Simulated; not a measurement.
Run report: Mo3N, geometry relaxation (part 1 of 2)

System: Mo3N (slab, 4 atoms in the cell).
Method: DFT PBE, scalar-relativistic, plane waves, PAW, PAW set soft_1, no spin polarisation.

The structure derives from an entry of the Crystallography Open Database. The input holds or restrains some coordinates. Forces given for the steps count only the free coordinates. Figures and captions count atoms from 1; the log counts them from 0 in places.

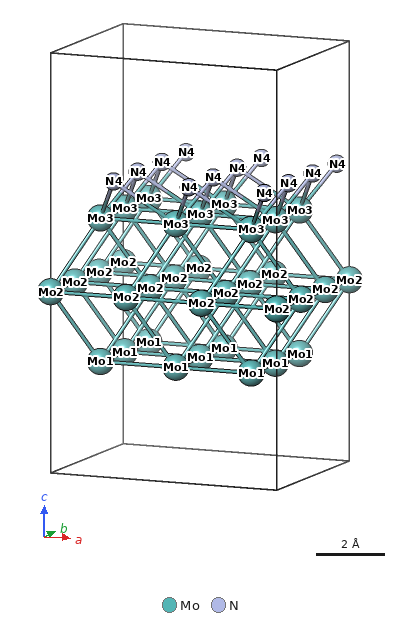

*The starting structure (ball-and-stick view of the 3 × 3 repeat of the cell, with the vacuum cut short, seen slightly off an axis; atoms are numbered from 1 in the order of the input). An atom can appear more than once, as a periodic image.*

Input file
```yaml
crystal:
  lattice:
    - [2.7370454666, 0.0, 0.0]
    - [-0.9123484889, 2.5805112132, 0.0]
    - [0.0, 0.0, 19.8082440453]
  atoms:
    - { symbol: Mo, position: [0.5, 0.5, 0.2019361227] }
    - { symbol: Mo, position: [0.0, 0.0, 0.3106875856] }
    - { symbol: Mo, position: [0.5, 0.5, 0.4194336472] }
    - { symbol: "N", position: [0.8333333333, 1.0, 0.4850628871] }
basis:
  ecutwfc: 420
kpoints:
  mp_grid: { grid: [10, 10, 1] }
hamiltonian:
  xc: pbe
  pseudopotentials: { kind: paw, paw: { folder: soft_1 } }
scf:
  occupations: { method: gaussian, width: 0.1 }
output:
  forces: true
  eigenvalues: true
  write_density: true
  write_potential: true
  elf: true
  volumetric_format: npy
relax:
  adjacent_minimum: "off"
  f_tol: 0.025
  max_steps: 16
  constraints: [{ sites: [0, 1, 2] }, { sites: [3], fix: xy }]
efield:
  axis: 3
  dipole_correction: true
  ramp_width: 0.04
```

Machine: 1 thread of Intel Xeon (Granite Rapids), 32 GiB of memory available, shared host.

Run as:
```bash
dft run input.yaml --threads 1 --pin off --max-ram 3072MiB --backend cpu --events-out ev --progress --plain --runs-dir out
```

What the program printed
```
Engine: dft, x86_64-unknown-linux-gnu
Pseudopotentials: kind: paw
Pseudopotential: Mo, paw, valence charge 14, recommended cutoff 420 eV (normal), [file]
Pseudopotential: N, paw, valence charge 5, recommended cutoff 420 eV (normal), [file]
Functional definition: PBE
  parameter kappa = 0.804
  parameter beta = 0.06672455060314922
  exchange = pbe_x(kappa = kappa, mu = beta*pi^2/3)
  correlation = pbe_c(beta = beta)
Crystal: 4 atoms, lattice volume = 139.905 Å³
Basis set: ecut = 420 eV, 2761 PW (Γ), exchange–correlation on 40×40×270 points (8 copies of the dense FFT grid, shifted against one another)
Bands: 29, of which v1, the nominal top of the filled ones, is band 24 counted from 1 (23 counted from 0)
Symmetry: 1 space group operations
Space group: P1 (ITA 1), of the structure as read, at distance tolerance 5.2e-5 Å
k-points: 52 of 100 (time reversal used)
Non-local potential: Mo, projectors of the file, l = 0: 3, l = 1: 2, l = 2: 2, l = 3: 1
Non-local potential: N, projectors of the file, l = 0: 2, l = 1: 2, l = 2: 1
PAW form: soft (Blöchl's): semilocal exchange-correlation on the pseudo side does not see the compensation charge
PAW one-centre angular grid: Mo, 590 points (default); XC on 64 Gauss nodes
PAW one-centre angular grid: N, 110 points (default); XC on 64 Gauss nodes
Initial density: superposition of atomic densities (neutral atoms: chi_scale 0, normalization atom)
Initial wavefunctions: pseudopotential atomic-orbital guess
Functional: x = pbe(κ = 0.804, μ = 0.2195149727645171), c = pbe(β = 0.06672455060314922)
SCF iter   1: F=—  HF=-15254.282897 eV  |F-HF|=—  |Δ(HF+E_count)|=         —  Δρ=1.06e-1  dr2=4.76e1  ethr=3.10e-3  p=0.000 e·Å  D=7.52e-7 V/Å  ΔV_dip=-0.00 eV  dr2_dipole=1.79e1  V_vac-E_F(+/−)=6.53/6.53 eV  ⟨swp⟩=7.9  Hψ=7864  notcnv=0
efield: sawtooth ramp at fractional position 0.8235 (placed from the atoms, in the widest stretch of the axis that holds none; the zero of the levels goes with the place), width 0.0400; the density the first Hamiltonian is built on has a dipole p = 0.000 e·Å; the dipole correction subtracts the counter field D = 7.52e-7 V/Å, which shifts the + side's vacuum level by -0.00 eV against the − side's; the planar-averaged density in the ramp window peaks in size at 1.3e-6 e/Å³
preconditioner: auto → LDOS  [metal: Δε(μ)=0.012 eV  Ē_g=6.334 eV  σ=0.100 eV  W_gap=0.07  n_scr=14 (ndim 8)  ℏωp=15.1 eV  f_vac=0.542  D(μ)=1.34/eV (n_scr^D=8)  β→1.0]
SCF iter   2: F=—  HF=-15285.510381 eV  |F-HF|=—  |Δ(HF+E_count)|=    3.12e1  Δρ=2.38e-1  dr2=5.05e2  ethr=3.10e-3  p=-0.617 e·Å  D=-7.98e-1 V/Å  ΔV_dip=15.81 eV  dr2_dipole=2.37e2  V_vac-E_F(+/−)=16.90/1.09 eV  ⟨swp⟩=6.0  Hψ=5521  notcnv=0  defer=41  recentre
SCF iter   3: F=—  HF=-15250.038837 eV  |F-HF|=—  |Δ(HF+E_count)|=    3.55e1  Δρ=4.15e-2  dr2=8.50e0  ethr=3.10e-3  p=-0.046 e·Å  D=-5.92e-2 V/Å  ΔV_dip=1.17 eV  dr2_dipole=3.60e0  V_vac-E_F(+/−)=6.74/5.57 eV  ⟨swp⟩=4.1  Hψ=4472  notcnv=0  defer=33
SCF iter   4: F=—  HF=-15249.553628 eV  |F-HF|=—  |Δ(HF+E_count)|=   4.85e-1  Δρ=2.17e-2  dr2=4.57e0  ethr=3.10e-3  p=-0.113 e·Å  D=-1.46e-1 V/Å  ΔV_dip=2.90 eV  dr2_dipole=2.12e0  V_vac-E_F(+/−)=7.55/4.66 eV  ⟨swp⟩=3.3  Hψ=3575  notcnv=0  defer=46
SCF iter   5: F=—  HF=-15249.474366 eV  |F-HF|=—  |Δ(HF+E_count)|=   7.93e-2  Δρ=1.39e-2  dr2=9.12e-1  ethr=3.10e-3  p=-0.091 e·Å  D=-1.17e-1 V/Å  ΔV_dip=2.32 eV  dr2_dipole=3.43e-1  V_vac-E_F(+/−)=7.04/4.72 eV  ⟨swp⟩=2.2  Hψ=2268  notcnv=0  defer=38
SCF iter   6: F=—  HF=-15249.448706 eV  |F-HF|=—  |Δ(HF+E_count)|=   2.57e-2  Δρ=9.37e-3  dr2=4.09e-1  ethr=1.94e-3  p=-0.092 e·Å  D=-1.19e-1 V/Å  ΔV_dip=2.36 eV  dr2_dipole=1.70e-1  V_vac-E_F(+/−)=7.05/4.70 eV  ⟨swp⟩=1.2  Hψ=1940  notcnv=0  defer=36
SCF iter   7: F=—  HF=-15249.429065 eV  |F-HF|=—  |Δ(HF+E_count)|=   1.96e-2  Δρ=2.13e-3  dr2=7.10e-3  ethr=8.70e-4  p=-0.098 e·Å  D=-1.27e-1 V/Å  ΔV_dip=2.52 eV  dr2_dipole=1.17e-4  V_vac-E_F(+/−)=7.15/4.63 eV  ⟨swp⟩=1.8  Hψ=1772  notcnv=0  defer=39
SCF iter   8: F=—  HF=-15249.428409 eV  |F-HF|=—  |Δ(HF+E_count)|=   6.57e-4  Δρ=1.16e-3  dr2=1.91e-2  ethr=1.51e-5  p=-0.100 e·Å  D=-1.29e-1 V/Å  ΔV_dip=2.55 eV  dr2_dipole=9.22e-3  V_vac-E_F(+/−)=7.16/4.61 eV  ⟨swp⟩=3.0  Hψ=2458  notcnv=0  defer=40
SCF iter   9: F=—  HF=-15249.427913 eV  |F-HF|=—  |Δ(HF+E_count)|=   4.96e-4  Δρ=2.79e-4  dr2=1.33e-3  ethr=1.51e-5  p=-0.098 e·Å  D=-1.27e-1 V/Å  ΔV_dip=2.51 eV  dr2_dipole=6.58e-4  V_vac-E_F(+/−)=7.12/4.61 eV  ⟨swp⟩=1.4  Hψ=1587  notcnv=0  defer=41
SCF iter  10: F=—  HF=-15249.427886 eV  |F-HF|=—  |Δ(HF+E_count)|=   2.63e-5  Δρ=5.87e-5  dr2=2.98e-5  ethr=2.82e-6  p=-0.098 e·Å  D=-1.26e-1 V/Å  ΔV_dip=2.50 eV  dr2_dipole=1.51e-5  V_vac-E_F(+/−)=7.11/4.61 eV  ⟨swp⟩=1.9  Hψ=1848  notcnv=0  defer=42
SCF iter  11: F=-15249.427885 eV  HF=-15249.427887 eV  |F-HF|=1.57e-6  |Δ(HF+E_count)|=   3.53e-7  Δρ=2.01e-5  dr2=1.54e-6  ethr=3.32e-8  p=-0.098 e·Å  D=-1.26e-1 V/Å  ΔV_dip=2.50 eV  dr2_dipole=4.19e-7  V_vac-E_F(+/−)=7.11/4.61 eV  ⟨swp⟩=20.6  Hψ=16677  notcnv=0
SCF 1 converged in 11 iterations: F = -15249.427885 eV  dr2 = 1.54e-6
  greatest PAW one-centre occupation: 0.999 electrons in one spin orbital (limit 2), on the Mo atom at site 2 (counted from 0), in its partial waves of l = 0
relax step   1: F+E_penalty+E_count = -15249.42788513 eV  Δ(F+E_penalty+E_count) = +0.000e0 eV  max|allowed force component| = 2.390e0 eV/Å  Δτ_max = 0.0000 Å  (11 SCF iters, dr2 threshold 1.56e-5 eV, accepted)
Initial density: handed on by an earlier stage of this run
Initial wavefunctions: those handed on with the density
iter 1 solved again at ethr=1.92e-4 eV; its pass at ethr=3.10e-3 eV (dr2=9.01e-2 eV) is discarded
SCF iter   1: F=—  HF=-15249.641503 eV  |F-HF|=—  |Δ(HF+E_count)|=         —  Δρ=9.52e-3  dr2=9.50e-2  ethr=1.92e-4  p=-0.098 e·Å  D=-1.26e-1 V/Å  ΔV_dip=2.50 eV  dr2_dipole=1.05e-3  V_vac-E_F(+/−)=7.10/4.60 eV  ⟨swp⟩=2.0  Hψ=6097  notcnv=0  defer=40
efield: sawtooth ramp at fractional position 0.8235 (handed on by an earlier solve), width 0.0400; the density the first Hamiltonian is built on has a dipole p = -0.098 e·Å; the dipole correction subtracts the counter field D = -1.26e-1 V/Å, which shifts the + side's vacuum level by +2.50 eV against the − side's; the planar-averaged density in the ramp window peaks in size at 4.3e-6 e/Å³
preconditioner: auto → LDOS  [metal: Δε(μ)=0.025 eV  Ē_g=5.490 eV  σ=0.100 eV  W_gap=0.14  n_scr=14 (ndim 8)  ℏωp=15.1 eV  f_vac=0.556  D(μ)=4.16/eV (n_scr^D=14)  β→1.0]
SCF iter   2: F=—  HF=-15249.621234 eV  |F-HF|=—  |Δ(HF+E_count)|=   2.03e-2  Δρ=4.52e-3  dr2=2.71e-2  ethr=1.92e-4  p=-0.081 e·Å  D=-1.05e-1 V/Å  ΔV_dip=2.08 eV  dr2_dipole=4.03e-3  V_vac-E_F(+/−)=6.67/4.59 eV  ⟨swp⟩=2.9  Hψ=2716  notcnv=0  defer=40
SCF iter   3: F=—  HF=-15249.618009 eV  |F-HF|=—  |Δ(HF+E_count)|=   3.23e-3  Δρ=7.03e-4  dr2=9.97e-4  ethr=5.76e-5  p=-0.083 e·Å  D=-1.08e-1 V/Å  ΔV_dip=2.13 eV  dr2_dipole=3.69e-5  V_vac-E_F(+/−)=6.73/4.60 eV  ⟨swp⟩=2.2  Hψ=2180  notcnv=0  defer=40
SCF iter   4: F=—  HF=-15249.617925 eV  |F-HF|=—  |Δ(HF+E_count)|=   8.40e-5  Δρ=1.67e-4  dr2=6.08e-5  ethr=2.13e-7  p=-0.082 e·Å  D=-1.06e-1 V/Å  ΔV_dip=2.10 eV  dr2_dipole=2.45e-6  V_vac-E_F(+/−)=6.70/4.60 eV  ⟨swp⟩=19.2  Hψ=18754  notcnv=0
SCF iter   5: F=-15249.617935 eV  HF=-15249.617936 eV  |F-HF|=1.68e-6  |Δ(HF+E_count)|=   1.16e-5  Δρ=5.75e-5  dr2=8.21e-6  ethr=1.29e-7  p=-0.082 e·Å  D=-1.06e-1 V/Å  ΔV_dip=2.10 eV  dr2_dipole=6.27e-7  V_vac-E_F(+/−)=6.70/4.60 eV  ⟨swp⟩=16.9  Hψ=16307  notcnv=0
SCF 2 converged in 5 iterations: F = -15249.617935 eV  dr2 = 8.21e-6
  Residual-converged pass: ⟨swp⟩=1.0  Hψ=1717  notcnv=0  max |occ|·‖R‖ = 7.0e-9 eV (tolerance 1.0e-8 eV)  dr2=8.21e-6  dr2_onsite=8.20e-8  max |Δocc| = 1.6e-10
relax step   2: F+E_penalty+E_count = -15249.61793453 eV  Δ(F+E_penalty+E_count) = -1.900e-1 eV  max|allowed force component| = 8.416e-1 eV/Å  Δτ_max = 0.1149 Å  (5 SCF iters, dr2 threshold 1.00e-4 eV, accepted)
SCF iter   1: F=—  HF=-15249.646939 eV  |F-HF|=—  |Δ(HF+E_count)|=         —  Δρ=4.37e-3  dr2=2.14e-2  ethr=4.96e-4  p=-0.082 e·Å  D=-1.06e-1 V/Å  ΔV_dip=2.10 eV  dr2_dipole=2.93e-3  V_vac-E_F(+/−)=6.69/4.59 eV  ⟨swp⟩=3.3  Hψ=3530  notcnv=0  defer=41
efield: sawtooth ramp at fractional position 0.8235 (handed on by an earlier solve), width 0.0400; the density the first Hamiltonian is built on has a dipole p = -0.082 e·Å; the dipole correction subtracts the counter field D = -1.06e-1 V/Å, which shifts the + side's vacuum level by +2.10 eV against the − side's; the planar-averaged density in the ramp window peaks in size at 3.9e-6 e/Å³
preconditioner: auto → LDOS  [metal: Δε(μ)=0.014 eV  Ē_g=5.568 eV  σ=0.100 eV  W_gap=0.08  n_scr=14 (ndim 8)  ℏωp=15.1 eV  f_vac=0.558  D(μ)=4.17/eV (n_scr^D=14)  β→1.0]
SCF iter   2: F=—  HF=-15249.641267 eV  |F-HF|=—  |Δ(HF+E_count)|=   5.67e-3  Δρ=2.35e-3  dr2=7.45e-3  ethr=4.56e-5  p=-0.072 e·Å  D=-9.30e-2 V/Å  ΔV_dip=1.84 eV  dr2_dipole=8.39e-4  V_vac-E_F(+/−)=6.43/4.59 eV  ⟨swp⟩=3.0  Hψ=3024  notcnv=0  defer=41
SCF iter   3: F=—  HF=-15249.639883 eV  |F-HF|=—  |Δ(HF+E_count)|=   1.38e-3  Δρ=3.13e-4  dr2=1.86e-4  ethr=1.58e-5  p=-0.073 e·Å  D=-9.48e-2 V/Å  ΔV_dip=1.88 eV  dr2_dipole=1.58e-5  V_vac-E_F(+/−)=6.47/4.59 eV  ⟨swp⟩=2.3  Hψ=2332  notcnv=0  defer=41
SCF iter   4: F=—  HF=-15249.639862 eV  |F-HF|=—  |Δ(HF+E_count)|=   2.02e-5  Δρ=1.06e-4  dr2=3.93e-5  ethr=9.42e-8  p=-0.073 e·Å  D=-9.38e-2 V/Å  ΔV_dip=1.86 eV  dr2_dipole=1.45e-6  V_vac-E_F(+/−)=6.45/4.59 eV  ⟨swp⟩=18.2  Hψ=18148  notcnv=0
SCF iter   5: F=-15249.639857 eV  HF=-15249.639857 eV  |F-HF|=1.98e-7  |Δ(HF+E_count)|=   5.51e-6  Δρ=3.44e-5  dr2=2.69e-6  ethr=8.36e-8  p=-0.072 e·Å  D=-9.36e-2 V/Å  ΔV_dip=1.85 eV  dr2_dipole=1.69e-7  V_vac-E_F(+/−)=6.45/4.59 eV  ⟨swp⟩=16.2  Hψ=15616  notcnv=0
SCF 3 converged in 5 iterations: F = -15249.639857 eV  dr2 = 2.69e-6
relax step   3: F+E_penalty+E_count = -15249.63985665 eV  Δ(F+E_penalty+E_count) = -2.192e-2 eV  max|allowed force component| = 8.674e-2 eV/Å  Δτ_max = 0.0569 Å  (5 SCF iters, dr2 threshold 4.43e-5 eV, accepted)
SCF iter   1: F=—  HF=-15249.640111 eV  |F-HF|=—  |Δ(HF+E_count)|=         —  Δρ=3.98e-4  dr2=2.00e-4  ethr=3.65e-6  p=-0.072 e·Å  D=-9.36e-2 V/Å  ΔV_dip=1.85 eV  dr2_dipole=4.28e-5  V_vac-E_F(+/−)=6.45/4.59 eV  ⟨swp⟩=2.0  Hψ=2934  notcnv=0
efield: sawtooth ramp at fractional position 0.8235 (handed on by an earlier solve), width 0.0400; the density the first Hamiltonian is built on has a dipole p = -0.072 e·Å; the dipole correction subtracts the counter field D = -9.36e-2 V/Å, which shifts the + side's vacuum level by +1.85 eV against the − side's; the planar-averaged density in the ramp window peaks in size at 4.0e-6 e/Å³
preconditioner: auto → LDOS  [metal: Δε(μ)=0.004 eV  Ē_g=5.557 eV  σ=0.100 eV  W_gap=0.02  n_scr=14 (ndim 8)  ℏωp=15.1 eV  f_vac=0.558  D(μ)=4.21/eV (n_scr^D=14)  β→1.0]
SCF iter   2: F=—  HF=-15249.640067 eV  |F-HF|=—  |Δ(HF+E_count)|=   4.44e-5  Δρ=2.22e-4  dr2=8.41e-5  ethr=4.25e-7  p=-0.073 e·Å  D=-9.46e-2 V/Å  ΔV_dip=1.87 eV  dr2_dipole=1.23e-5  V_vac-E_F(+/−)=6.47/4.59 eV  ⟨swp⟩=3.0  Hψ=2890  notcnv=0
SCF iter   3: F=—  HF=-15249.640080 eV  |F-HF|=—  |Δ(HF+E_count)|=   1.35e-5  Δρ=3.05e-5  dr2=2.08e-6  ethr=1.79e-7  p=-0.073 e·Å  D=-9.44e-2 V/Å  ΔV_dip=1.87 eV  dr2_dipole=6.37e-7  V_vac-E_F(+/−)=6.46/4.59 eV  ⟨swp⟩=2.2  Hψ=2130  notcnv=0
SCF iter   4: F=—  HF=-15249.640080 eV  |F-HF|=—  |Δ(HF+E_count)|=   9.61e-8  Δρ=1.13e-5  dr2=4.21e-7  ethr=4.42e-9  p=-0.073 e·Å  D=-9.45e-2 V/Å  ΔV_dip=1.87 eV  dr2_dipole=6.65e-8  V_vac-E_F(+/−)=6.47/4.59 eV  ⟨swp⟩=2.9  Hψ=2987  notcnv=0
SCF iter   5: F=-15249.640080 eV  HF=-15249.640080 eV  |F-HF|=5.11e-8  |Δ(HF+E_count)|=   3.67e-8  Δρ=3.22e-6  dr2=2.35e-8  ethr=2.13e-10  p=-0.073 e·Å  D=-9.45e-2 V/Å  ΔV_dip=1.87 eV  dr2_dipole=2.59e-9  V_vac-E_F(+/−)=6.47/4.59 eV  ⟨swp⟩=15.2  Hψ=13463  notcnv=0
SCF 4 converged in 5 iterations: F = -15249.640080 eV  dr2 = 2.35e-8
relax step   4: F+E_penalty+E_count = -15249.64008040 eV  Δ(F+E_penalty+E_count) = -2.237e-4 eV  max|allowed force component| = 1.741e-4 eV/Å  Δτ_max = 0.0051 Å  (5 SCF iters, accepted)
```

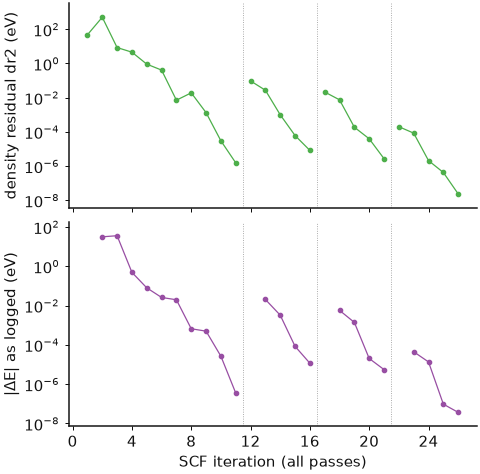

*Convergence of the self-consistent field: density residual dr2 and size of the energy change against the SCF iteration. The dotted lines part the SCF passes of the relaxation: geometry steps, rejected trials and re-solves on a re-selected basis.*

The passes take 11, 5, 5 and 5 iterations.
